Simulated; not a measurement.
**Hf2Cd(001) (I4/mmm bulk, the cell from a database of computed structures, not from a measurement, 6 atomic planes (those closer than 0.6 Å count as one), 11 Å, Hf-terminated): images, spectra and barriers**

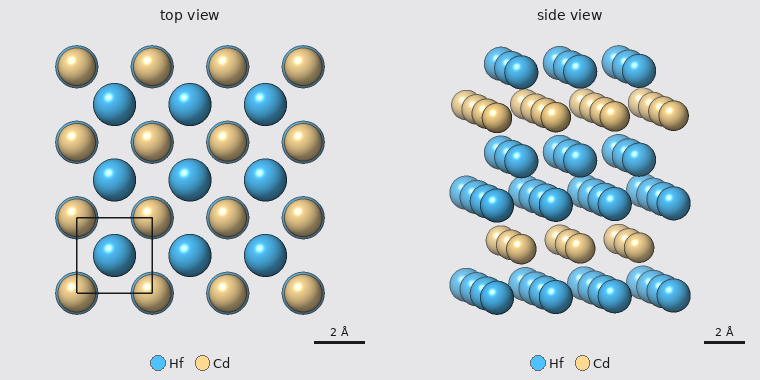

The relaxed structure from above and from the side.

Level of theory: DFT PBE, scalar-relativistic, plane waves, PAW. Cutoff 420 eV, 19 × 19 k-points, Gaussian smearing 0.1 eV, dipole correction. The slab is a cut without reconstruction beyond its cell, at the source's lattice constants, with its lower half held fixed and the rest relaxed. No spin polarisation. Spin–orbit coupling is left out; with Hf it can shift levels and gaps. The run couldn't confirm all of its levels under its output density. The run warns that the functional's potential is rough in the thin density of the vacuum, where the tip is; weak contrasts and barriers may feel it.

The STM signal is simulated in the Tersoff–Hamann approximation. Bias windows are sharp sums over the levels of the k mesh.

```cif
data_structure
_symmetry_space_group_name_H-M 'P 1'
_symmetry_Int_Tables_number 1
_cell_length_a 3.0625
_cell_length_b 3.0625
_cell_length_c 31.6201
_cell_angle_alpha 90.000
_cell_angle_beta 90.000
_cell_angle_gamma 90.000
_cell_volume 296.56
loop_
_atom_site_label
_atom_site_type_symbol
_atom_site_fract_x
_atom_site_fract_y
_atom_site_fract_z
_atom_site_occupancy
Hf1 Hf 0.00000 0.00000 0.31625 1
Cd1 Cd 0.50000 0.50000 0.39116 1
Hf2 Hf 0.00000 0.00000 0.46606 1
Hf3 Hf 0.50000 0.50000 0.53404 1
Cd2 Cd 0.00000 0.00000 0.60849 1
Hf4 Hf 0.50000 0.50000 0.67842 1
```

The last single point, restarted from the relaxation's density, took 2.2 min on 1 thread of Intel(R) Xeon(R) Platinum 8488C (Sapphire Rapids) (shared host), peak memory 1.2 GiB.

### 1. One image

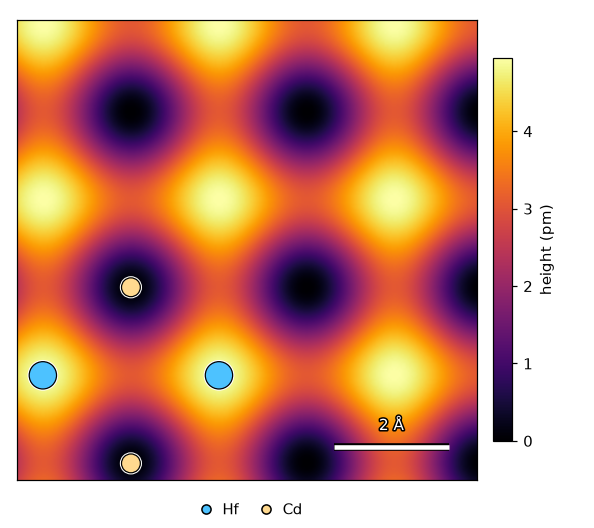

Constant-current image at a set point of 9.3 × 10⁻⁴ e/Å³ of this surface, sample bias +1.00 V. The atoms seen from above are drawn over one corner (deeper ones smaller).

**Assign the bright and dark features to the surface structure.**

The brightest spots lie over the top Hf atoms; the darkest points are over the sites above the Cd atoms 2.2 Å below the top plane. The corrugation is 5 pm at a mean tip height of 3.5 Å. So weak a contrast (5 pm) depends on the k-mesh and on the tip.

### 2. Approach curves

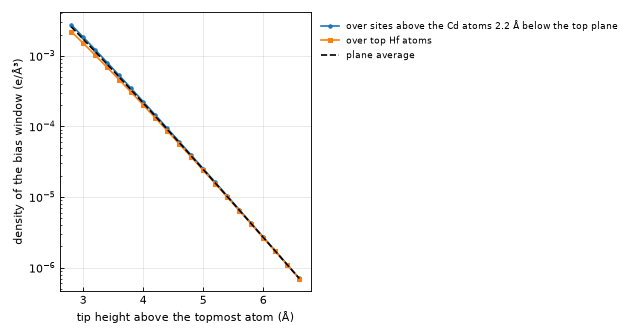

Approach curves over this surface at a sample bias of −1.00 V.

**Estimate the decay constant and the apparent barrier, and compare with the vacuum level, which the run puts 4.18 eV above zero bias.**

Near 4 Å the plane average falls as exp(−2.13 z/Å), a factor of 8.4 per ångström, which gives an apparent barrier of 4.3 eV (0.952 eV Å² times the slope squared). The apparent barrier is close to 4.18 eV. At 4 Å the 0.25 eV of states nearest the highest filled state carry 78 % of the density.

### 3. States by depth

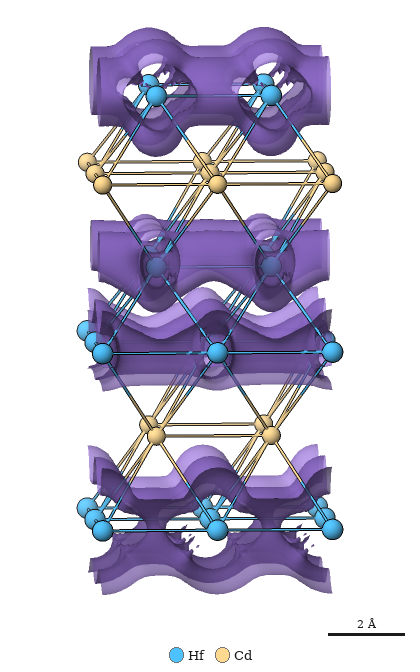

Density of all states between +0.25 and +0.50 eV (zero: the Fermi level) of this surface: purple isosurface at 1.4 × 10⁻² e/Å³, seen from the side.

The picture shows the smooth PAW orbitals' density alone; the shares below count all of it.

**How is this energy window spread over the atomic planes?**

The window holds 1.9 states per cell. Shares by plane (space cut midway between planes), top to bottom: Hf 27 %, Cd 6 %, Hf 14 %, Hf 14 %, Cd 6 %, Hf 34 %; the outer planes' shares include the vacuum, and density in a gap between layers is shared out between the planes on either side. The outer planes of both faces hold more than their share.

### 4. Bias series

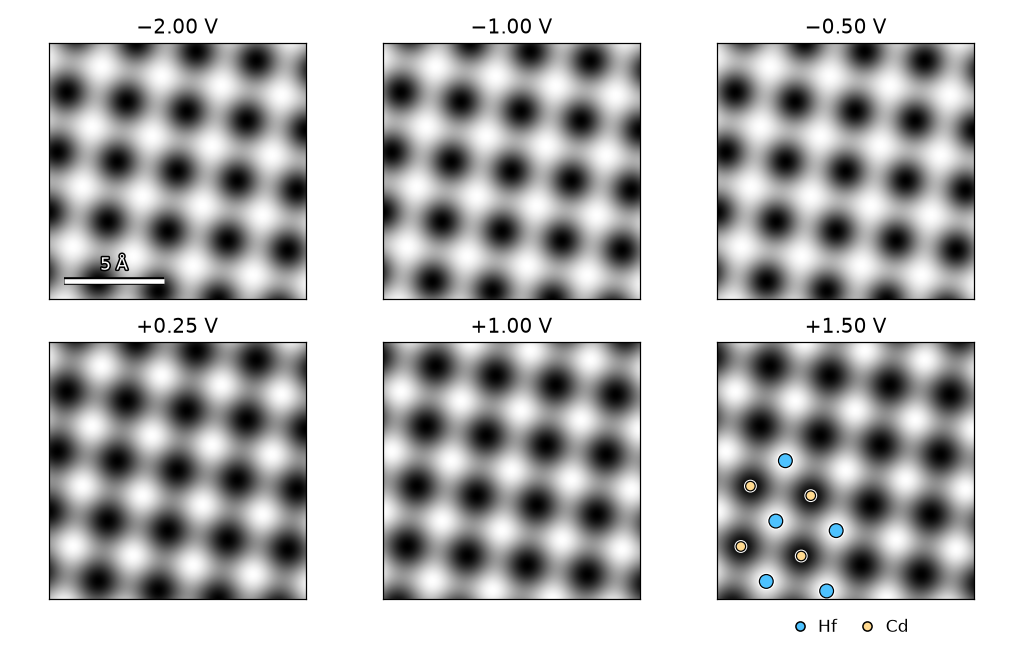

Constant-height images of this surface at 6 sample biases, each on its own colour scale; the last has the atoms seen from above drawn over one corner (deeper ones smaller).

**How do the images change with bias?**

| bias | height (Å) | bright/dark | brightest over |
| --- | --- | --- | --- |
| −2.00 V | 3.5 | 1.2 | sites above the Cd atoms 2.2 Å below the top plane |
| −1.00 V | 3.5 | 1.2 | sites above the Cd atoms 2.2 Å below the top plane |
| −0.50 V | 3.5 | 1.1 | sites above the Cd atoms 2.2 Å below the top plane |
| +0.25 V | 3.5 | 1.1 | sites above the Cd atoms 2.2 Å below the top plane |
| +1.00 V | 3.5 | 1.1 | top Hf atoms |
| +1.50 V | 3.5 | 1.2 | top Hf atoms |

The slab has states at the Fermi level, so this model gives a current down to small biases. Its work function (top face) is 4.18 eV.

The weakest contrasts here depend on the k mesh and on the tip.
